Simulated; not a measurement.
# Collinear magnetic orders of Mn6PtRh

Wanted: the moments of Mn6PtRh and the energy of each order that was tried.

Method: PBEsol; plane-wave spin-polarised DFT, collinear, default PAW files, self-consistent single point.

**1. Set-up**

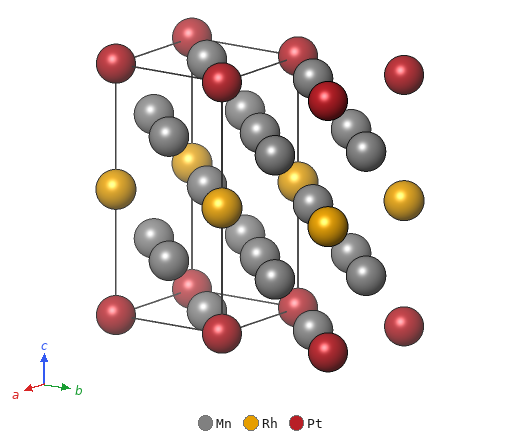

Start, viewed from a free direction; manganese grey, rhodium orange, platinum red. 1×2×1 cells are drawn. Some periodic images of atoms are drawn too.

**2. Run 1 (ferro ++++++)**

A self-consistent run from these starting moments shows which magnetic state they lead to.

All moments start parallel, the simplest order.

Contents of input.yaml:

```yaml
crystal:
  lattice:
    - [3.85481719, 0.0, 0.0]
    - [0.0, 3.85481719, 0.0]
    - [0.0, 0.0, 7.66011398]
  atoms:
    - { symbol: Mn, position: [0.5, 0.5, 0.0], spin: 3.5 }
    - { symbol: Mn, position: [0.5, 0.5, 0.5], spin: 3.5 }
    - { symbol: Mn, position: [0.5, 0.0, 0.25305165], spin: 3.5 }
    - { symbol: Mn, position: [0.5, 0.0, 0.74694835], spin: 3.5 }
    - { symbol: Mn, position: [0.0, 0.5, 0.25305165], spin: 3.5 }
    - { symbol: Mn, position: [0.0, 0.5, 0.74694835], spin: 3.5 }
    - { symbol: Rh, position: [0.0, 0.0, 0.5] }
    - { symbol: Pt, position: [0.0, 0.0, 0.0] }
magnetization:
  spin_polarized: true
kpoints:
  mp_grid: { grid: [12, 12, 6] }
hamiltonian:
  xc: pbesol
scf:
  occupations: { method: fermi_dirac, width: 0.05 }
  lower_state_search: "off"
checkpoint:
  write: ground.run
  compress: false
  write_wavefunctions: false
  write_every: 100000
```

On the command line:

```console
> dft run input.yaml --threads 4 --pin off --max-ram 8192MiB --backend cpu --events-out ev --progress --plain --runs-dir out
```

Numbers of over 12 decimals in the logs are rounded to 6 here.

The log of the run:

```text
Engine: dft, aarch64-unknown-linux-gnu
Pseudopotentials: kind: paw
Pseudopotential: Mn, paw, valence charge 15, recommended cutoff 420 eV (normal), Mn.paw
Pseudopotential: Rh, paw, valence charge 17, recommended cutoff 420 eV (normal), Rh.paw
Pseudopotential: Pt, paw, valence charge 18, recommended cutoff 420 eV (normal), Pt.paw
Functional definition: PBEsol
  exchange = pbesol_x
  correlation = pbesol_c
Crystal: 8 atoms, lattice volume = 113.826 Å³
Basis set: ecut = 420 eV, 2281 PW (Γ)
Bands: 88, of which v1, the nominal top of the filled ones, is band 63 counted from 1 (62 counted from 0)
Symmetry: 16 space group operations
Space group: P4/mmm (ITA 123), of the structure as read, at distance tolerance 4.8e-5 Å
Magnetic group: BNS 123.339 (UNI 999), of the structure as read, at distance tolerance 4.8e-5 Å
k-points: 112 of 864
Non-local potential: Mn, projectors of the file, l = 0: 3, l = 1: 2, l = 2: 3, l = 3: 1
Non-local potential: Rh, projectors of the file, l = 0: 3, l = 1: 2, l = 2: 2, l = 3: 1
Non-local potential: Pt, projectors of the file, l = 0: 3, l = 1: 2, l = 2: 2, l = 3: 1
PAW form: soft (Blöchl's): semilocal exchange-correlation on the pseudo side does not see the compensation charge
PAW frozen core: Mn, regenerated for the run's functional, and the local potential with it (the file was generated under x = pbe(κ = 0.804, μ = 0.219515), c = pbe(β = 0.066725))
PAW frozen core: Rh, regenerated for the run's functional, and the local potential with it (the file was generated under x = pbe(κ = 0.804, μ = 0.219515), c = pbe(β = 0.066725))
PAW frozen core: Pt, regenerated for the run's functional, and the local potential with it (the file was generated under x = pbe(κ = 0.804, μ = 0.219515), c = pbe(β = 0.066725))
PAW one-centre angular grid: Mn, 590 points (default); XC on 64 Gauss nodes
PAW one-centre angular grid: Rh, 590 points (default); XC on 64 Gauss nodes
PAW one-centre angular grid: Pt, 590 points (default); XC on 64 Gauss nodes
Initial density: superposition of atomic densities (chi_scale 0.1, normalization cell, long waves kept (reshape's long-wave potential 0.05 eV rms))
Starting moments: Σ|m| = 21 μB on 6 of 8 sites
Initial wavefunctions: pseudopotential atomic-orbital guess
Functional: x = pbesol(κ = 0.804, μ = 0.123457), c = pbesol(β = 0.046)
SCF iter   1: F=—  HF=-41966.771187 eV  |F-HF|=—  |Δ(HF+E_count)|=         —  Δρ=3.21e-1 (↑2.18e-1 ↓3.21e-1)  dr2=5.22e2  dr2_m=1.26e1  M=8.912 μB ∫|m|=13.059 μB  β_m=0.30  ethr=3.10e-3  ⟨swp⟩=4.1  Hψ=58097  notcnv=0  defer=353
preconditioner: auto → Kerker (q_TF=auto, 2.771 Å⁻¹)  [metal: Δε(μ)=0.001 eV  Ē_g=7.175 eV  σ=0.050 eV  W_gap=0.00  n_scr=38 (ndim 8)  ℏωp=27.2 eV  f_vac=0.000  D(μ)=13.38/eV (n_scr^D=178)]
spin=Collinear: Kerker preconditioning applied to the charge; magnetization (m = ρ↑ − ρ↓) channel mixes plain (no charge-response kernel on spin).
SCF iter   2: F=—  HF=-41939.068202 eV  |F-HF|=—  |Δ(HF+E_count)|=    2.77e1  Δρ=1.76e-1 (↑1.76e-1 ↓5.91e-2)  dr2=5.46e1  dr2_m=4.45e0  M=16.183 μB ∫|m|=16.492 μB  β_m=0.30  ethr=3.10e-3  ⟨swp⟩=4.0  Hψ=49079  notcnv=0  defer=2171
SCF iter   3: F=—  HF=-41933.057826 eV  |F-HF|=—  |Δ(HF+E_count)|=    6.01e0  Δρ=6.51e-2 (↑6.51e-2 ↓3.14e-2)  dr2=1.56e1  dr2_m=6.45e-1  M=18.313 μB ∫|m|=18.602 μB  β_m=0.30  ethr=3.10e-3  ⟨swp⟩=3.3  Hψ=41029  notcnv=0  defer=1939
SCF iter   4: F=—  HF=-41932.765423 eV  |F-HF|=—  |Δ(HF+E_count)|=   2.92e-1  Δρ=4.47e-2 (↑4.47e-2 ↓2.44e-2)  dr2=4.86e0  dr2_m=2.83e-1  M=18.711 μB ∫|m|=19.026 μB  β_m=0.30  ethr=3.10e-3  ⟨swp⟩=2.6  Hψ=30090  notcnv=0  defer=1964
SCF iter   5: F=—  HF=-41932.689386 eV  |F-HF|=—  |Δ(HF+E_count)|=   7.60e-2  Δρ=1.39e-2 (↑1.39e-2 ↓1.29e-2)  dr2=9.38e-1  dr2_m=5.18e-2  M=19.224 μB ∫|m|=19.542 μB  β_m=0.30  ethr=3.10e-3  ⟨swp⟩=2.6  Hψ=25592  notcnv=0  defer=1964
Mixer restart at iter 5: flushing history
spin-set hold released at iteration 5 (the charge has settled, or the pull on large starting moments outlasts its swing): the magnetisation degrees of freedom join the quasi-Newton model from the next iteration; the mixer history was flushed
SCF iter   6: F=—  HF=-41932.695779 eV  |F-HF|=—  |Δ(HF+E_count)|=   6.39e-3  Δρ=1.40e-2 (↑1.40e-2 ↓1.14e-2)  dr2=7.05e-1  dr2_m=3.31e-2  M=19.169 μB ∫|m|=19.460 μB  β_m=0.28  ethr=7.51e-4  ⟨swp⟩=2.3  Hψ=25121  notcnv=0  defer=1986
SCF iter   7: F=—  HF=-41932.692015 eV  |F-HF|=—  |Δ(HF+E_count)|=   3.76e-3  Δρ=9.67e-3 (↑9.67e-3 ↓7.18e-3)  dr2=4.32e-1  dr2_m=2.51e-2  M=19.206 μB ∫|m|=19.506 μB  β_m=0.30  ethr=5.64e-4  ⟨swp⟩=2.1  Hψ=22548  notcnv=0  defer=1982
SCF iter   8: F=—  HF=-41932.704283 eV  |F-HF|=—  |Δ(HF+E_count)|=   1.23e-2  Δρ=6.54e-3 (↑5.09e-3 ↓6.54e-3)  dr2=1.28e-1  dr2_m=1.17e-2  M=19.171 μB ∫|m|=19.492 μB  β_m=0.22  ethr=3.45e-4  ⟨swp⟩=2.1  Hψ=20918  notcnv=0  defer=1982
SCF iter   9: F=—  HF=-41932.704408 eV  |F-HF|=—  |Δ(HF+E_count)|=   1.25e-4  Δρ=3.38e-3 (↑3.13e-3 ↓3.38e-3)  dr2=5.56e-2  dr2_m=5.00e-3  M=19.166 μB ∫|m|=19.491 μB  β_m=0.26  ethr=1.02e-4  ⟨swp⟩=2.0  Hψ=21089  notcnv=0  defer=1982
[...]
SCF iter  13: F=—  HF=-41932.701940 eV  |F-HF|=—  |Δ(HF+E_count)|=   3.04e-4  Δρ=5.95e-4 (↑5.95e-4 ↓4.06e-4)  dr2=8.05e-4  dr2_m=7.74e-5  M=19.196 μB ∫|m|=19.532 μB  β_m=0.76  ethr=5.49e-7  ⟨swp⟩=2.0  Hψ=30638  notcnv=0  defer=1974
SCF iter  14: F=—  HF=-41932.701899 eV  |F-HF|=—  |Δ(HF+E_count)|=   4.10e-5  Δρ=3.20e-4 (↑2.73e-4 ↓3.20e-4)  dr2=4.54e-4  dr2_m=3.56e-5  M=19.221 μB ∫|m|=19.556 μB  β_m=0.88  ethr=5.49e-7  ⟨swp⟩=2.3  Hψ=25529  notcnv=0  defer=1973
SCF iter  15: F=—  HF=-41932.701902 eV  |F-HF|=—  |Δ(HF+E_count)|=   2.95e-6  Δρ=2.95e-4 (↑2.95e-4 ↓1.92e-4)  dr2=3.57e-4  dr2_m=8.33e-6  M=19.231 μB ∫|m|=19.566 μB  β_m=0.79  ethr=3.63e-7  ⟨swp⟩=1.9  Hψ=21756  notcnv=0  defer=1973
SCF iter  16: F=—  HF=-41932.701897 eV  |F-HF|=—  |Δ(HF+E_count)|=   5.09e-6  Δρ=3.25e-4 (↑3.25e-4 ↓1.79e-4)  dr2=3.09e-4  dr2_m=1.08e-5  M=19.232 μB ∫|m|=19.566 μB  β_m=0.60  ethr=2.86e-7  ⟨swp⟩=1.9  Hψ=20847  notcnv=0  defer=1973
SCF iter  17: F=—  HF=-41932.701883 eV  |F-HF|=—  |Δ(HF+E_count)|=   1.40e-5  Δρ=1.11e-4 (↑8.79e-5 ↓1.11e-4)  dr2=4.15e-5  dr2_m=2.97e-6  M=19.233 μB ∫|m|=19.568 μB  β_m=0.66  ethr=2.47e-7  ⟨swp⟩=1.1  Hψ=17877  notcnv=0  defer=1973
SCF iter  18: F=—  HF=-41932.701900 eV  |F-HF|=—  |Δ(HF+E_count)|=   1.69e-5  Δρ=7.02e-5 (↑7.02e-5 ↓5.36e-5)  dr2=2.29e-5  dr2_m=1.25e-6  M=19.235 μB ∫|m|=19.569 μB  β_m=0.69  ethr=3.32e-8  ⟨swp⟩=1.3  Hψ=18674  notcnv=0  defer=1973
SCF iter  19: F=—  HF=-41932.701901 eV  |F-HF|=—  |Δ(HF+E_count)|=   9.31e-7  Δρ=9.34e-5 (↑9.34e-5 ↓4.88e-5)  dr2=2.93e-5  dr2_m=9.43e-7  M=19.236 μB ∫|m|=19.570 μB  β_m=0.56  ethr=1.83e-8  ⟨swp⟩=2.0  Hψ=19924  notcnv=0  defer=1973
SCF iter  20: F=—  HF=-41932.701900 eV  |F-HF|=—  |Δ(HF+E_count)|=   1.04e-6  Δρ=3.57e-5 (↑3.57e-5 ↓2.24e-5)  dr2=4.14e-6  dr2_m=1.53e-7  M=19.236 μB ∫|m|=19.570 μB  β_m=0.78  ethr=1.83e-8  ⟨swp⟩=1.0  Hψ=17737  notcnv=0  defer=1973
SCF iter  21: F=—  HF=-41932.701900 eV  |F-HF|=—  |Δ(HF+E_count)|=   2.01e-7  Δρ=1.06e-5 (↑1.06e-5 ↓8.31e-6)  dr2=4.76e-7  dr2_m=2.07e-8  M=19.237 μB ∫|m|=19.571 μB  β_m=0.64  ethr=3.31e-9  ⟨swp⟩=1.5  Hψ=18140  notcnv=0  defer=1973
SCF iter  22: F=-41932.701900 eV  HF=-41932.701900 eV  |F-HF|=6.37e-8  |Δ(HF+E_count)|=   3.03e-8  Δρ=6.31e-6 (↑6.31e-6 ↓4.55e-6)  dr2=6.90e-8  dr2_m=1.48e-8  M=19.237 μB ∫|m|=19.571 μB  ethr=8.00e-11  ⟨swp⟩=1.4  Hψ=45245  notcnv=0
SCF 1 converged in 22 iterations: F = -41932.701900 eV  dr2 = 6.90e-8
  greatest PAW one-centre occupation: 1.001 electrons in one spin orbital (limit 2), on the Mn atom at site 0 (counted from 0), in its partial waves of l = 1
SCF converged after 22 iterations
Magnetization: 19.2366 μB (72.1183 up, 52.8817 down)
Absolute magnetization: 19.5738 μB (∫|ρ↑−ρ↓|, with the PAW one-centre terms)
Spin contamination: 0.3952 ħ² per cell (⟨S²⟩ above its minimum at these occupations)
Per-site moments (μB) at R_I (Å): [(3.157238, 1.124379), (2.977976, 1.113998), (3.076134, 1.113998), (3.076134, 1.113998), (3.076134, 1.113998), (3.076134, 1.113998), (0.137599, 1.113998), (0.227389, 1.124379)]
Free energy (F): -41932.701900 eV
Harris-Foulkes:  -41932.701900 eV  (|F-HF|=6.37e-8)
Internal energy: -41932.578921 eV  (E = F + TS)
E sigma→0 (E₀):  -41932.640410 eV
Entropy (-TS):   -0.122979 eV (-15.372 meV/atom)
Fermi energy:    16.776165 eV
--- Per-component energies (eV) ---
  E_band       = -1647.999733
  E_kinetic    = 3020.128680
  E_local      = -14228.734498  (includes V_loc(G=0)·N_el)
  E_nonlocal   = 2035.671187
  E_hartree    = 5664.195779
  E_xc         = -1151.419702
  E_vxc        = -1441.887934  (∫ρ·V_xc dr)
  E_paw        = -20471.219182  (= ΣΔE_a)
  E_vpaw       = -2361.546509  (= ΣTr[D̂ρ^β])
  E_aug_tail   = 0.000960  (compensation charges beyond the density's cutoff)
  E_ewald      = -16802.783227
  E_core_change = 1.581083  (= ΣΔE_core)
  E_smearing   = -0.122979  (= −TS)
  E_closure    = -0.000000  (closes the sum)
  Σ components = -41932.701900   (vs F -41932.701900, Δ=0.00e0)
```

It took 49 s on 4 threads of Arm Neoverse V2, shared host; peak memory 1.6 GiB.

The column dr2 measures how far the density is from self-consistency, as an energy; F and HF (Harris–Foulkes) agree once it is small.

Site moment by atom:

```csv
atom,site moment (μB)
Mn1,3.16
Mn2,2.98
Mn3,3.08
Mn4,3.08
Mn5,3.08
Mn6,3.08
Rh7,0.14
Pt8,0.23
```

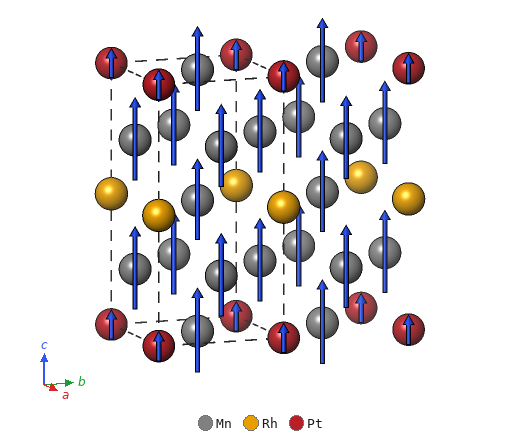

Site moment as arrows, the longest 3.16 μB. Up and down stand for the sign. Arrows give size and sign along the axis of quantisation, drawn up and down the page. Each arrow also spans its atom, so small moments look longer than they are. 1×2×1 cells are drawn. Some periodic images of atoms are drawn too.

The run ends ferromagnetic, with moments up to 3.16 μB.

**3. Start 2: ferri +−++++**

Opposed moments come next; the k mesh has the same density, so that energies compare.

Edit input.yaml of step 2 so:

```diff
@@ -7,3 +7,3 @@
     - { symbol: Mn, position: [0.5, 0.5, 0.0], spin: 3.5 }
-    - { symbol: Mn, position: [0.5, 0.5, 0.5], spin: 3.5 }
+    - { symbol: Mn, position: [0.5, 0.5, 0.5], spin: -3.5 }
     - { symbol: Mn, position: [0.5, 0.0, 0.25305165], spin: 3.5 }
```

The log of the run:

```text
[...]
Crystal: 8 atoms, lattice volume = 113.826 Å³
Basis set: ecut = 420 eV, 2281 PW (Γ)
Bands: 88, of which v1, the nominal top of the filled ones, is band 63 counted from 1 (62 counted from 0)
Symmetry: 16 space group operations
[...]
k-points: 112 of 864
[...]
Starting moments: Σ|m| = 21 μB on 6 of 8 sites
[...]
SCF iter   1: F=—  HF=-41967.121584 eV  |F-HF|=—  |Δ(HF+E_count)|=         —  Δρ=2.87e-1 (↑2.54e-1 ↓2.87e-1)  dr2=5.15e2  dr2_m=1.18e1  M=6.945 μB ∫|m|=12.867 μB  β_m=0.30  ethr=3.10e-3  ⟨swp⟩=4.1  Hψ=58790  notcnv=0  defer=400
[...]
SCF iter  19: F=-41934.018160 eV  HF=-41934.018160 eV  |F-HF|=1.75e-8  |Δ(HF+E_count)|=   2.34e-8  Δρ=1.79e-6 (↑1.51e-6 ↓1.79e-6)  dr2=2.03e-8  dr2_m=4.38e-10  M=13.357 μB ∫|m|=20.622 μB  ethr=8.00e-11  ⟨swp⟩=1.9  Hψ=41274  notcnv=0
SCF 1 converged in 19 iterations: F = -41934.018160 eV  dr2 = 2.03e-8
[...]
SCF converged after 19 iterations
Magnetization: 13.3565 μB (69.1783 up, 55.8217 down)
Absolute magnetization: 20.6215 μB (∫|ρ↑−ρ↓|, with the PAW one-centre terms)
[...]
Per-site moments (μB) at R_I (Å): [(3.125941, 1.124379), (-3.297879, 1.113998), (3.229405, 1.113998), (3.229405, 1.113998), (3.229405, 1.113998), (3.229405, 1.113998), (0.056792, 1.113998), (0.247014, 1.124379)]
Free energy (F): -41934.018160 eV
[...]
Internal energy: -41933.942642 eV  (E = F + TS)
E sigma→0 (E₀):  -41933.980401 eV
Entropy (-TS):   -0.075518 eV (-9.440 meV/atom)
Fermi energy:    16.856998 eV
[...]
```

Run time: 44 s. Hardware: 4 threads; peak memory 1.6 GiB.

Site moment by atom:

```csv
atom,site moment (μB)
Mn1,3.13
Mn2,-3.30
Mn3,3.23
Mn4,3.23
Mn5,3.23
Mn6,3.23
Rh7,0.06
Pt8,0.25
```

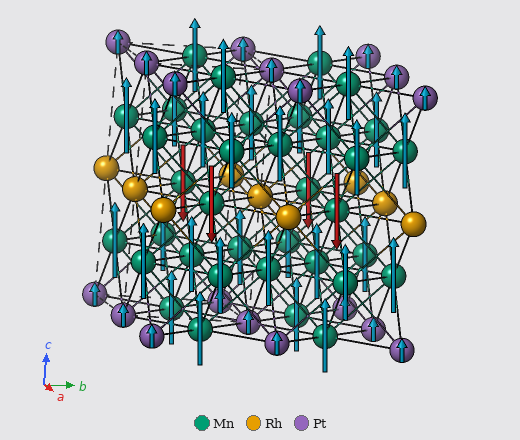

Site moment as arrows, the longest 3.30 μB. Up and down stand for the sign. Arrows give size and sign along the axis of quantisation, drawn up and down the page. Each arrow also spans its atom, so small moments look longer than they are. The two directions have two colours. 2×2×1 cells are drawn. Some periodic images of atoms are drawn too.

The run ends ferrimagnetic, with moments up to 3.30 μB, 165 meV an atom below the first run in free energy.

**4. Run 3 (antiferro +++−−−)**

The density is converged from the given moments; the state reached depends on that start.

input.yaml, the sections that differ from step 3:

```yaml
crystal:
  lattice:
    - [3.85481719, 0.0, 0.0]
    - [0.0, 3.85481719, 0.0]
    - [0.0, 0.0, 7.66011398]
  atoms:
    - { symbol: Mn, position: [0.5, 0.5, 0.0], spin: 3.5 }
    - { symbol: Mn, position: [0.5, 0.5, 0.5], spin: 3.5 }
    - { symbol: Mn, position: [0.5, 0.0, 0.25305165], spin: 3.5 }
    - { symbol: Mn, position: [0.5, 0.0, 0.74694835], spin: -3.5 }
    - { symbol: Mn, position: [0.0, 0.5, 0.25305165], spin: -3.5 }
    - { symbol: Mn, position: [0.0, 0.5, 0.74694835], spin: -3.5 }
    - { symbol: Rh, position: [0.0, 0.0, 0.5] }
    - { symbol: Pt, position: [0.0, 0.0, 0.0] }
# magnetization, kpoints, hamiltonian, scf, checkpoint: as in step 3
```

The log of the run:

```text
[...]
Crystal: 8 atoms, lattice volume = 113.826 Å³
Basis set: ecut = 420 eV, 2281 PW (Γ)
Bands: 88, of which v1, the nominal top of the filled ones, is band 63 counted from 1 (62 counted from 0)
Symmetry: 4 space group operations
[...]
k-points: 196 of 864 (time reversal used)
[...]
Starting moments: Σ|m| = 21 μB on 6 of 8 sites
[...]
Per-site moments (μB) at R_I (Å): [(3.337264, 1.124379), (3.254797, 1.113998), (3.263658, 1.113998), (-2.880415, 1.113998), (-3.293602, 1.113998), (-3.075857, 1.113998), (0.019681, 1.113998), (0.022130, 1.124379)]
Free energy (F): -41935.059485 eV
[...]
Internal energy: -41934.984302 eV  (E = F + TS)
E sigma→0 (E₀):  -41935.021893 eV
Entropy (-TS):   -0.075183 eV (-9.398 meV/atom)
Fermi energy:    17.008892 eV
[...]
[key lines of the parts left out:]
SCF converged after 24 iterations
Magnetization: 0.6845 μB (62.8423 up, 62.1577 down)
```

Wall time 2.8 min (4 threads); peak memory 2.6 GiB; 11 min of CPU time.

Site moment by atom:

| atom | site moment (μB) |
| --- | --- |
| Mn1 | 3.34 |
| Mn2 | 3.25 |
| Mn3 | 3.26 |
| Mn4 | -2.88 |
| Mn5 | -3.29 |
| Mn6 | -3.08 |
| Rh7 | 0.02 |
| Pt8 | 0.02 |

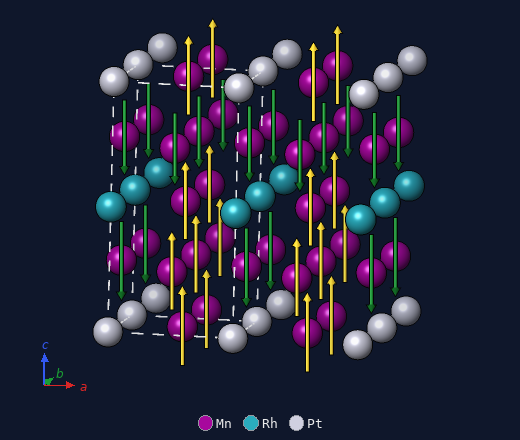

Site moment as arrows, the longest 3.34 μB. Up and down stand for the sign. Arrows give size and sign along the axis of quantisation, drawn up and down the page. The two directions have two colours. 2×2×1 cells are drawn. Some periodic images of atoms are drawn too.

The run ends ferrimagnetic, with moments up to 3.34 μB, 295 meV an atom below the first run in free energy.

**5. Start 4: antiferro +−++−−**

input.yaml, the sections that differ from step 4:

```yaml
crystal:
  lattice:
    - [3.85481719, 0.0, 0.0]
    - [0.0, 3.85481719, 0.0]
    - [0.0, 0.0, 7.66011398]
  atoms:
    - { symbol: Mn, position: [0.5, 0.5, 0.0], spin: 3.5 }
    - { symbol: Mn, position: [0.5, 0.5, 0.5], spin: -3.5 }
    - { symbol: Mn, position: [0.5, 0.0, 0.25305165], spin: 3.5 }
    - { symbol: Mn, position: [0.5, 0.0, 0.74694835], spin: 3.5 }
    - { symbol: Mn, position: [0.0, 0.5, 0.25305165], spin: -3.5 }
    - { symbol: Mn, position: [0.0, 0.5, 0.74694835], spin: -3.5 }
    - { symbol: Rh, position: [0.0, 0.0, 0.5] }
    - { symbol: Pt, position: [0.0, 0.0, 0.0] }
# magnetization, kpoints, hamiltonian, scf, checkpoint: as in step 4
```

The log of the run:

```text
[...]
Crystal: 8 atoms, lattice volume = 113.826 Å³
Basis set: ecut = 420 eV, 2281 PW (Γ)
Bands: 88, of which v1, the nominal top of the filled ones, is band 63 counted from 1 (62 counted from 0)
Symmetry: 8 space group operations
[...]
k-points: 196 of 864
[...]
Starting moments: Σ|m| = 21 μB on 6 of 8 sites
[...]
Per-site moments (μB) at R_I (Å): [(3.046167, 1.124379), (-2.890161, 1.113998), (3.198754, 1.113998), (3.198754, 1.113998), (-3.177351, 1.113998), (-3.177351, 1.113998), (-0.051868, 1.113998), (0.055133, 1.124379)]
Free energy (F): -41934.996973 eV
[...]
Internal energy: -41934.909760 eV  (E = F + TS)
E sigma→0 (E₀):  -41934.953367 eV
Entropy (-TS):   -0.087213 eV (-10.902 meV/atom)
Fermi energy:    17.020142 eV
[...]
[key lines of the parts left out:]
SCF converged after 27 iterations
Magnetization: 0.1813 μB (62.5907 up, 62.4093 down)
```

The job ended after 1.8 min (4 threads; peak memory 2.4 GiB).

The run ends antiferromagnetic, with moments up to 3.20 μB, 287 meV an atom below the first run in free energy.

(Continued in part 2 of 2.)

[Logs and program files are shortened in this print: banners, set-up blocks, solver, clock and traceback lines can be left out without a mark of their own.]

[Logs are printed without paths, hosts, clocks, repeated set-up lines and the standing remarks that a program may print on its own settings, such as how far it seeks lower states.]

[Hosts, paths, dates, database ids (printed as entryN), source tags and the programs' standing remarks are cut or masked in the printed files.]

[Where a cell is said to come from a database of computed structures, the database is the Materials Project.]
